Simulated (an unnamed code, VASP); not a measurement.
# InSe: VASP beside the unnamed code

One calculation is typed for both programs; each brings its own data sets and cutoff. How far apart do they land?

Method: plane waves, with VASP 6.6.1 beside it; single point at PBEsol, in the unnamed code.

## Step 1: The structure

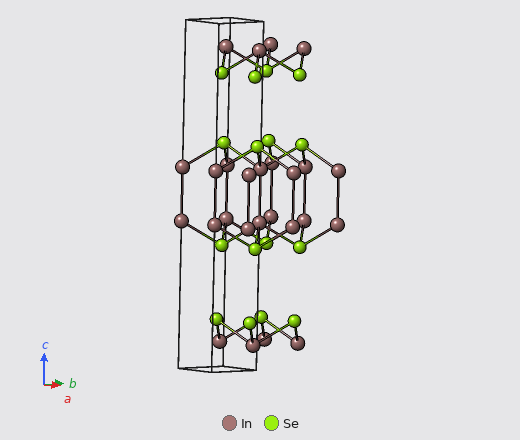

The starting structure, seen slightly off an axis (indium brown, selenium green). 2×2×1 cells are drawn. Some periodic images of atoms are drawn too.

## Step 2: unnamed code: single point, PBEsol

The unnamed code runs on its default PAW (the set named soft_2) files.

With cell and atoms fixed, the geometry can't cause a difference; cores, projectors, grids and the points listed under the comparison can.

The input, input.yaml:

```yaml
crystal:
  lattice:
    - [4.0473293151, 0.0, 0.0]
    - [-2.0236646576, 3.5050900044, 0.0]
    - [0.0, 0.0, 18.05206491]
  atoms:
    - { symbol: In, position: [0.3333333333, 0.6666666667, 0.07739049] }
    - { symbol: In, position: [0.3333333333, 0.6666666667, 0.92260951] }
    - { symbol: In, position: [0.0, 0.0, 0.42260632] }
    - { symbol: In, position: [0.0, 0.0, 0.57739368] }
    - { symbol: Se, position: [0.3333333333, 0.6666666667, 0.35298428] }
    - { symbol: Se, position: [0.3333333333, 0.6666666667, 0.64701572] }
    - { symbol: Se, position: [0.6666666667, 0.3333333333, 0.14699993] }
    - { symbol: Se, position: [0.6666666667, 0.3333333333, 0.85300007] }
hamiltonian:
  xc: pbesol
  pseudopotentials: { kind: paw }
kpoints:
  mp_grid: { grid: [6, 6, 2] }
scf:
  occupations: { method: gaussian, width: 0.05 }
  n_extra_bands: 6
output:
  forces: true
  stress: true
  eigenvalues: true
```

Command:

```sh
$ dft run input.yaml --threads 4 --pin off --max-ram 9216MiB --backend cpu --events-out ev --progress --plain --runs-dir out
```

Numbers of over 12 decimals in the logs are rounded to 6 here.

Output:

```text
scf.n_extra_bands = 6 over 58 filled bands (N_el = 116.0): the run solves 64 bands
Engine: dft, x86_64-unknown-linux-gnu
Pseudopotentials: kind: paw
Pseudopotential: In, paw, valence charge 13, recommended cutoff 420 eV (normal), In.paw
Pseudopotential: Se, paw, valence charge 16, recommended cutoff 420 eV (normal), Se.paw
Functional definition: PBEsol
  exchange = pbesol_x
  correlation = pbesol_c
Crystal: 8 atoms, lattice volume = 256.091 Å³
Basis set: ecut = 420 eV, 4981 PW (Γ), exchange–correlation on 60×60×250 points (8 copies of the dense FFT grid, shifted against one another)
Bands: 64, of which v1, the nominal top of the filled ones, is band 58 counted from 1 (57 counted from 0)
Symmetry: 12 space group operations
Space group: P-6m2 (ITA 187), of the structure as read, at distance tolerance 6.4e-5 Å
k-points: 14 of 72 (time reversal used)
Non-local potential: In, projectors of the file, l = 0: 2, l = 1: 2, l = 2: 2, l = 3: 2
Non-local potential: Se, projectors of the file, l = 0: 2, l = 1: 2, l = 2: 3, l = 3: 1
PAW form: soft (Blöchl's): semilocal exchange-correlation on the pseudo side does not see the compensation charge
PAW frozen core: In, regenerated for the run's functional, and the local potential with it (the file was generated under x = pbe(κ = 0.804, μ = 0.219515), c = pbe(β = 0.066725))
PAW frozen core: Se, regenerated for the run's functional, and the local potential with it (the file was generated under x = pbe(κ = 0.804, μ = 0.219515), c = pbe(β = 0.066725))
PAW one-centre angular grid: In, 590 points (default); XC on 64 Gauss nodes
PAW one-centre angular grid: Se, 590 points (default); XC on 64 Gauss nodes
Initial density: superposition of atomic densities (neutral atoms: chi_scale 0, normalization atom), corrected by the library's trained network
Initial wavefunctions: pseudopotential atomic-orbital guess
Functional: x = pbesol(κ = 0.804, μ = 0.123457), c = pbesol(β = 0.046)
SCF iter   1: F=—  HF=-43802.275390 eV  |F-HF|=—  |Δ(HF+E_count)|=         —  Δρ=4.08e-3  dr2=7.86e-2  ethr=1.77e-3  ⟨swp⟩=6.0  Hψ=3653  notcnv=0
preconditioner: auto → Resta (q_TF=auto, 2.391 Å⁻¹)  ε∞=3.6  [insulator: Δε(μ)=0.630 eV  Ē_g=12.602 eV  σ=0.050 eV  W_gap=1.00  n_scr=66 (ndim 8)  ℏωp=20.2 eV  f_vac=0.164  D(μ)=0.00/eV (n_scr^D=0)  ε∞_Penn≈3.6]
SCF iter   2: F=—  HF=-43802.256437 eV  |F-HF|=—  |Δ(HF+E_count)|=   1.90e-2  Δρ=1.45e-3  dr2=5.92e-3  ethr=6.78e-5  ⟨swp⟩=2.1  Hψ=1306  notcnv=0  defer=28
SCF iter   3: F=—  HF=-43802.255772 eV  |F-HF|=—  |Δ(HF+E_count)|=   6.65e-4  Δρ=5.72e-4  dr2=1.10e-3  ethr=5.10e-6  ⟨swp⟩=2.3  Hψ=1308  notcnv=0  defer=28
SCF iter   4: F=—  HF=-43802.255945 eV  |F-HF|=—  |Δ(HF+E_count)|=   1.73e-4  Δρ=1.73e-4  dr2=1.15e-4  ethr=9.51e-7  ⟨swp⟩=2.0  Hψ=1078  notcnv=0  defer=28
SCF iter   5: F=—  HF=-43802.256010 eV  |F-HF|=—  |Δ(HF+E_count)|=   6.47e-5  Δρ=4.72e-5  dr2=7.21e-6  ethr=9.90e-8  ⟨swp⟩=2.6  Hψ=1272  notcnv=0  defer=28
SCF iter   6: F=—  HF=-43802.255997 eV  |F-HF|=—  |Δ(HF+E_count)|=   1.27e-5  Δρ=1.06e-5  dr2=4.12e-7  ethr=6.21e-9  ⟨swp⟩=2.0  Hψ=1160  notcnv=0  defer=28
SCF iter   7: F=-43802.255998 eV  HF=-43802.255998 eV  |F-HF|=3.56e-8  |Δ(HF+E_count)|=   6.43e-7  Δρ=3.31e-6  dr2=4.99e-8  ethr=8.62e-11  ⟨swp⟩=9.9  Hψ=4030  notcnv=0
SCF 1 converged in 7 iterations: F = -43802.255998 eV  dr2 = 4.99e-8
  greatest PAW one-centre occupation: 1.000 electrons in one spin orbital (limit 2), on the Se atom at site 4 (counted from 0), in its partial waves of l = 2
SCF converged after 7 iterations
Free energy (F): -43802.255998 eV
Harris-Foulkes:  -43802.255998 eV  (|F-HF|=3.56e-8)
Internal energy: -43802.255998 eV  (E = F + TS)
E sigma→0 (E₀):  -43802.255998 eV
Fermi energy:    6.123779 eV
--- Per-component energies (eV) ---
  E_band       = -1962.388351
  E_kinetic    = 1444.458533
  E_local      = -16980.013587  (includes V_loc(G=0)·N_el)
  E_nonlocal   = -896.921456
  E_hartree    = 7799.816233
  E_xc         = -1264.603632
  E_vxc        = -788.356947  (∫ρ·V_xc dr)
  E_paw        = -23808.289897  (= ΣΔE_a)
  E_vpaw       = -341.185450  (= ΣTr[D̂ρ^β])
  E_aug_tail   = -0.002316  (compensation charges beyond the density's cutoff)
  E_ewald      = -10101.677288
  E_core_change = 4.977412  (= ΣΔE_core)
  E_smearing   = -0.000000  (= −TS)
  E_closure    = 0.000000  (closes the sum)
  Σ components = -43802.255998   (vs F -43802.255998, Δ=0.00e0)
--- Forces (eV/Å), atoms counted from 1 ---
  atom   1  In    -0.00000000     0.00000000    -0.05994661
  atom   2  In    -0.00000000     0.00000000     0.05994661
  atom   3  In    -0.00000000     0.00000000     0.05968820
  atom   4  In    -0.00000000     0.00000000    -0.05968820
  atom   5  Se     0.00000000    -0.00000000    -0.01167550
  atom   6  Se     0.00000000    -0.00000000     0.01167550
  atom   7  Se     0.00000000     0.00000000     0.01172754
  atom   8  Se     0.00000000     0.00000000    -0.01172754
  max |Σ_I F_I| component: 1.85e-17 eV/Å
--- Stress (GPa, compression-positive) ---
       -0.883163       0.000000       0.000000
       -0.000000      -0.883163       0.000000
        0.000000       0.000000      -0.552275
  P = ⅓ Tr σ = -0.7729 GPa (-7.729 kbar)
--- Band table (eV; the first three rows and the last of 14) ---
  k-point 0: bands = [... 54 lower, 4.8375, 4.8600, 4.8600, 5.8036, 6.4440, 7.2493, 7.9469, 7.9914, ... 2 higher]
  k-point 1: bands = [... 54 lower, 4.8432, 4.8432, 5.2313, 5.2435, 6.9302, 6.9457, 7.9723, 7.9793, ... 2 higher]
  k-point 2: bands = [... 54 lower, 4.5263, 4.5966, 5.1121, 5.6790, 7.6016, 7.9715, 8.6165, 8.7380, ... 2 higher]
  k-point 13: bands = [... 54 lower, 3.9406, 4.0343, 4.2518, 4.3425, 7.8495, 7.9044, 8.4115, 8.4852, ... 2 higher]
```

Elapsed: 3.4 s, on 4 threads of Intel Xeon Platinum 8375C at 2.90GHz (Ice Lake), shared host; peak memory 0.82 GiB; 13 s of CPU time.

The run ends at a pressure of -0.77 GPa, with forces up to 0.060 eV/Å.

## Step 3: VASP: single point, PBEsol

The same cell, functional, mesh and smearing now go to VASP, with its own data sets and cutoff.

Lines of VASP's logs that name or quote its potential files are left out.

The input, INCAR:

```
SYSTEM = InSe
PREC = Accurate
ENCUT = 400
EDIFF = 1E-05
NELM = 100
ISMEAR = 0
SIGMA = 0.05
LREAL = .FALSE.
ALGO = Normal
GGA = PS
NBANDS = 47
LORBIT = 11
LWAVE = .FALSE.
LCHARG = .FALSE.
KPAR = 4
```

The input, POSCAR:

```
InSe
1.0
    4.0473293151      0.0000000000      0.0000000000
   -2.0236646576      3.5050900044      0.0000000000
    0.0000000000      0.0000000000     18.0520649100
In Se
4 4
Direct
    0.3333333333      0.6666666667      0.0773904900
    0.3333333333      0.6666666667      0.9226095100
    0.0000000000      0.0000000000      0.4226063200
    0.0000000000      0.0000000000      0.5773936800
    0.3333333333      0.6666666667      0.3529842800
    0.3333333333      0.6666666667      0.6470157200
    0.6666666667      0.3333333333      0.1469999300
    0.6666666667      0.3333333333      0.8530000700
```

The input, KPOINTS:

```
Automatic mesh
0
Gamma
6 6 2
0 0 0
```

The projector-augmented-wave data sets are In_d and Se (PBE family, release 64).

Command:

```sh
$ mpirun -np 4 vasp_std
```

Output:

```text
[banner, memory and clock lines left out]
running    4 mpi-ranks, on    1 nodes
 distrk:  each k-point on    1 cores,    4 groups
 distr:  one band on    1 cores,    1 groups

 POSCAR found type information on POSCAR InSe
 POSCAR found :  2 types and       8 ions
|                                                                             |
|               ----> ADVICE to this user running VASP <----                  |
|                                                                             |
|     You enforced a specific xc type in the INCAR file but a different       |
|     [... a line on the potential file left out ...]
|     I HOPE YOU KNOW WHAT YOU ARE DOING!                                     |
|                                                                             |

 LDA part: xc-table for (Slater+PW92), standard interpolation
 POSCAR, INCAR and KPOINTS ok, starting setup
 FFT: planning ... GRIDC
 FFT: planning ... GRID_SOFT
 FFT: planning ... GRID
 WAVECAR not read
 entering main loop
       N       E                     dE             d eps       ncg     rms          rms(c)
DAV:   1     0.703062134019E+03    0.70306E+03   -0.29439E+04  1316   0.146E+03
DAV:   2     0.707116384598E+02   -0.63235E+03   -0.61348E+03  1332   0.408E+02
DAV:   3    -0.260163435529E+02   -0.96728E+02   -0.94173E+02  1633   0.180E+02
DAV:   4    -0.318577434753E+02   -0.58414E+01   -0.58080E+01  1553   0.450E+01
DAV:   5    -0.320774081336E+02   -0.21966E+00   -0.21960E+00  1687   0.857E+00    0.954E+00
DAV:   6    -0.311890308556E+02    0.88838E+00   -0.15099E+00  1746   0.169E+01    0.548E+00
DAV:   7    -0.311348004286E+02    0.54230E-01   -0.93383E-01  1925   0.599E+00    0.130E+00
DAV:   8    -0.311252194322E+02    0.95810E-02   -0.10511E-01  1937   0.325E+00    0.918E-01
DAV:   9    -0.311263033075E+02   -0.10839E-02   -0.16538E-02  1565   0.512E-01    0.344E-01
DAV:  10    -0.311263511136E+02   -0.47806E-04   -0.15435E-03  2090   0.384E-01    0.184E-01
DAV:  11    -0.311265894194E+02   -0.23831E-03   -0.80084E-04  1715   0.176E-01    0.578E-02
DAV:  12    -0.311265719455E+02    0.17474E-04   -0.76790E-05  1530   0.727E-02    0.336E-02
DAV:  13    -0.311265852022E+02   -0.13257E-04   -0.24724E-05  1171   0.267E-02    0.147E-02
DAV:  14    -0.311265859082E+02   -0.70596E-06   -0.84572E-06   938   0.378E-02
   1 F= -.31126586E+02 E0= -.31126586E+02  d E =-.502161E-15
```

OUTCAR, selected parts (step 3):

```text
ion  position               nearest neighbor table
   1  0.333  0.667  0.077-   7 2.65   7 2.65   7 2.65   2 2.79
   2  0.333  0.667  0.923-   8 2.65   8 2.65   8 2.65   1 2.79
   3  0.000  0.000  0.423-   5 2.65   5 2.65   5 2.65   4 2.79
   4  0.000  0.000  0.577-   6 2.65   6 2.65   6 2.65   3 2.79
   5  0.333  0.667  0.353-   3 2.65   3 2.65   3 2.65
   6  0.333  0.667  0.647-   4 2.65   4 2.65   4 2.65
   7  0.667  0.333  0.147-   1 2.65   1 2.65   1 2.65
   8  0.667  0.333  0.853-   2 2.65   2 2.65   2 2.65

  LATTYP: Found a hexagonal cell.
 ALAT       =     4.0473293151
 C/A-ratio  =     4.4602411874

 Subroutine GETGRP returns: Found 12 space group operations
 (whereof 12 operations were pure point group operations)

The static configuration has the point symmetry D_3h.

 Found     14 irreducible k-points:

   k-points           NKPTS =     14   k-points in BZ     NKDIM =     14   number of bands    NBANDS=     47

   dimension x,y,z NGX =    28 NGY =   28 NGZ =  120
   dimension x,y,z NGXF=    56 NGYF=   56 NGZF=  240

   ENCUT  =  400.0 eV  29.40 Ry    5.42 a.u.   6.60  6.60 29.44*2*pi/ulx,y,z

   NELECT =      76.0000    total number of electrons

 k-points in reciprocal lattice and weights: Automatic mesh
   0.00000000  0.00000000  0.00000000       0.014
   0.16666667  0.00000000  0.00000000       0.083
   0.33333333  0.00000000  0.00000000       0.083
   0.50000000  0.00000000  0.00000000       0.042
   0.16666667  0.16666667  0.00000000       0.083
   0.33333333  0.16666667  0.00000000       0.167
   0.33333333  0.33333333  0.00000000       0.028
   0.00000000  0.00000000  0.50000000       0.014
   0.16666667  0.00000000  0.50000000       0.083
[...]
0.33333333  0.16666667  0.50000000       0.167
   0.33333333  0.33333333  0.50000000       0.028

 average (electrostatic) potential at core
       1 -97.8078       2 -97.8078       3 -97.8111       4 -97.8111       5 -54.8166
       6 -54.8166       7 -54.8126       8 -54.8126

 E-fermi :   3.1681

 k-point     1 :       0.0000    0.0000    0.0000
  band No.  band energies     occupation
    ...
     34       1.9074      2.00000
     35       1.9358      2.00000
     36       1.9564      2.00000
     37       1.9564      2.00000
     38       2.9065      2.00000
     39       3.5330      0.00000
     40       4.3360      0.00000
     41       5.0375      0.00000
     42       5.0781      0.00000
     43       7.3349      0.00000
    ...

 k-point     2 :       0.1667    0.0000    0.0000
  band No.  band energies     occupation
    ...
     34       1.5762      2.00000
     35       1.6222      2.00000
     36       1.6925      2.00000
     37       2.2138      2.00000
     38       2.7833      2.00000
     39       4.6948      0.00000
     40       5.0631      0.00000
     41       5.7087      0.00000
     42       5.8275      0.00000
     43       6.6782      0.00000
    ...

 k-point     3 :       0.3333    0.0000    0.0000
  band No.  band energies     occupation
    ...
     34       1.0653      2.00000
     35       1.1479      2.00000
     36       1.2345      2.00000
     37       2.0263      2.00000
     38       2.1673      2.00000
     39       4.6676      0.00000
     40       4.8726      0.00000
     41       5.0504      0.00000
     42       5.0640      0.00000
     43       6.8545      0.00000
    ...

  Total       -1.3700442     -1.3700442     -0.8640718      0.0000000      0.0000000     -0.0000000
  in kB       -8.5713759     -8.5713759     -5.4058725      0.0000000      0.0000000     -0.0000000
  external PRESSURE =      -7.5162081 kB  Pullay stress =       0.0000000 kB

  energy-cutoff  :      400.00
  volume of cell :      256.09
      direct lattice vectors                 reciprocal lattice vectors
     4.047329315  0.000000000  0.000000000     0.247076510  0.142649689  0.000000000
    -2.023664658  3.505090004  0.000000000     0.000000000  0.285299379  0.000000000
     0.000000000  0.000000000 18.052064910     0.000000000  0.000000000  0.055395325

 POSITION                                       TOTAL-FORCE (eV/Angst)
 -----------------------------------------------------------------------------------
     -0.00000      2.33673      1.39706         0.000000     -0.000000     -0.076874
     -0.00000      2.33673     16.65501         0.000000      0.000000      0.076874
      0.00000      0.00000      7.62892         0.000000     -0.000000      0.076014
      0.00000      0.00000     10.42315         0.000000     -0.000000     -0.076014
     -0.00000      2.33673      6.37210        -0.000000     -0.000000     -0.032799
     -0.00000      2.33673     11.67997        -0.000000      0.000000      0.032799
      2.02366      1.16836      2.65365         0.000000      0.000000      0.033226
      2.02366      1.16836     15.39841         0.000000     -0.000000     -0.033226
 -----------------------------------------------------------------------------------
    total drift:                                0.000001     -0.000000     -0.000000

  FREE ENERGIE OF THE ION-ELECTRON SYSTEM (eV)
  ---------------------------------------------------
  free  energy   TOTEN  =       -31.1265859082 eV

  energy  without entropy=      -31.1265859082  energy(sigma->0) =      -31.12658591

 total charge
# of ion       s       p       d       tot
------------------------------------------
    1        0.858   0.663   9.883  11.404
    2        0.858   0.663   9.883  11.404
    3        0.858   0.663   9.883  11.404
    4        0.858   0.663   9.883  11.404
    5        1.472   2.323   0.021   3.817
    6        1.472   2.323   0.021   3.817
    7        1.472   2.323   0.021   3.817
    8        1.472   2.323   0.021   3.817
--------------------------------------------------
tot          9.320  11.945  39.619  60.885

[... 3 further parts left out ...]
```

The run ends at a pressure of -0.75 GPa, with forces up to 0.077 eV/Å.

## Step 4: Differences

Known differences besides the PAW data sets themselves: the data sets hold 116 valence electrons in the unnamed code (default PAW (the set named soft_2) files) and 76 in VASP; the cutoff is 420 eV in the unnamed code and 400 eV in VASP; the unnamed code makes its cores anew for this functional, VASP keeps those of its PBE data sets; VASP leaves aspherical gradient terms in its spheres out (LASPH is not set), the unnamed code keeps them. Total energies have different zeros and are not compared.

Compared:

| quantity | unnamed code | VASP | difference |
| --- | --- | --- | --- |
| pressure (GPa) | -0.77 | -0.75 | -0.02 |
| gap on the k mesh (eV) | 0.640 | 0.626 | +0.014 |

Forces (eV/Å; atoms numbered as in POSCAR):

| atom | unnamed code x, y, z | VASP x, y, z |
| --- | --- | --- |
| In1 | 0.000, 0.000, -0.060 | 0.000, 0.000, -0.077 |
| In2 | 0.000, 0.000, 0.060 | 0.000, 0.000, 0.077 |
| In3 | 0.000, 0.000, 0.060 | 0.000, 0.000, 0.076 |
| In4 | 0.000, 0.000, -0.060 | 0.000, 0.000, -0.076 |
| Se5 | 0.000, 0.000, -0.012 | 0.000, 0.000, -0.033 |
| Se6 | 0.000, 0.000, 0.012 | 0.000, 0.000, 0.033 |
| Se7 | 0.000, 0.000, 0.012 | 0.000, 0.000, 0.033 |
| Se8 | 0.000, 0.000, -0.012 | 0.000, 0.000, -0.033 |

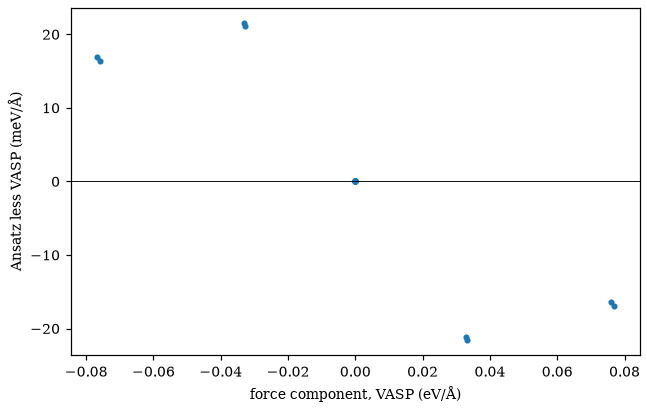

Difference of the force components against their size.

The forces differ by 11 meV/Å r.m.s., which is 32.5 % of the r.m.s. force of 0.03 eV/Å (both taken over all components). The unnamed code's pressure holds a Pulay correction of 0.03 GPa; VASP's holds none.

## Step 5: Summary of results

* r.m.s. force difference (single point, PBEsol): 11 meV/Å

What this shows: The r.m.s. force difference is 11 meV/Å (single point, PBEsol), within the 12 meV/Å picked in this series as the mark of a large difference. 1 further run on this material is not shown. How closely two codes agree says nothing of how well the functional describes the real material.

[Lines on the potential files, build, host, timing and source positions are cut from VASP's logs without a mark.]

[Logs are printed without paths, hosts, clocks, repeated set-up lines and the standing remarks that a program may print on its own settings, such as how far it seeks lower states.]

[Hosts, paths, dates, database ids (printed as entryN), source tags and the programs' standing remarks are cut or masked in the printed files.]
